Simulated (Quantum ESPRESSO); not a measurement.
# Simulated emission lines of 1H-WS₂ bilayer

1H-WS₂ bilayer, with a = 3.122 Å in the plane. A PBEsol calculation by Quantum ESPRESSO (a plane-wave cutoff of 544 eV and 12 × 12 × 1 k-points). Each emission line was made from the density of states around the emitting atom, broadened by 0.5 eV (Gaussian, full width), by the core hole's lifetime and by 0.08 eV more for each eV of depth, for the lifetime of the hole that is left in the band, without transition matrix elements; energies count from the valence-band top, not from the core level.

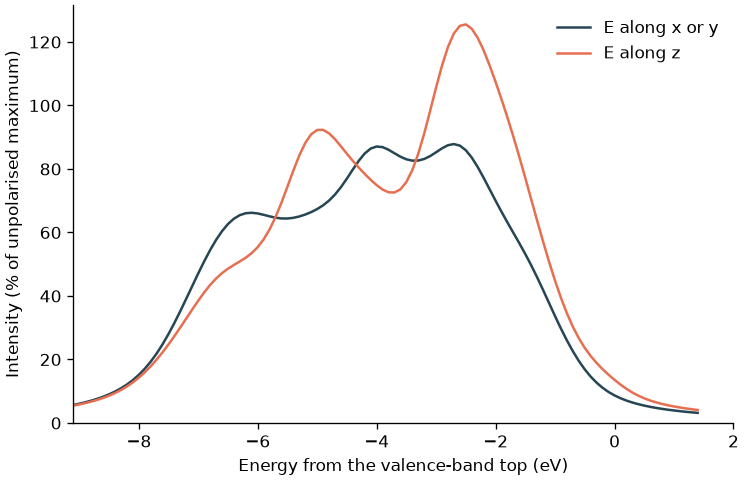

Peaks of over 60 % of a curve's maximum lie at −6.1, −4.0 and −2.7 eV with E along x or y; −4.9 and −2.5 eV with E along z. The S K-beta line shows p states of S, and light polarised along an axis picks the p orbitals that point along it. The difference between the curves is the anisotropy of these orbitals in the crystal.

Spin–orbit coupling is left out; with W it would split and shift some states.

Measured cost of this study's runs, whether or not they are used above (PBEsol, WS2, 6 atoms, k-mesh 12×12×1, cutoff 544.2 eV), all on 8 MPI ranks of Arm Neoverse N1, shared host:

| program | run | wall time |
| --- | --- | --- |
| Quantum ESPRESSO's pw.x | SCF | 60 s |
| Quantum ESPRESSO's projwfc.x | projections | 1.8 s |

Each time is that of one step. Some steps read the files of earlier runs, which need not all be listed here.

[This study's Quantum ESPRESSO runs used version 7.5.]
